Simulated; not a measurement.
# MoSe₂: crystal structure

MoSe₂, trigonal, space group R3m (No. 160); a = 3.253 Å and c = 19.050 Å. This is the relaxed structure, by LDA.

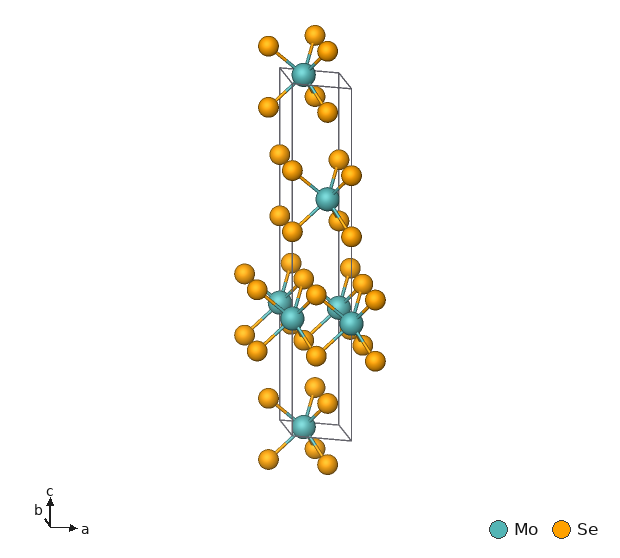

Thin lines mark the conventional cell. Atoms beyond the cell are drawn where they complete the neighbours of those inside.

**By how many Se atoms is Mo surrounded, and in which shape?** Six Se, at the corners of a trigonal prism, 2.50 Å away.

**And seen from Se: to which atoms is it bound?** To three Mo.

**Which formula do these two numbers give?** Each Mo has 6 bonds to Se and each Se has 3 to Mo, so there are 6/3 = 2 Se for each Mo: MoSe₂.

This is not the usual form of MoSe₂, which has the space group P6₃/mmc.

The run (cell relaxation, LDA, MoSe2, 3 atoms, k-mesh 12×12×12, cutoff 420 eV) took 22 s on 4 threads of Arm Neoverse V2, shared host.
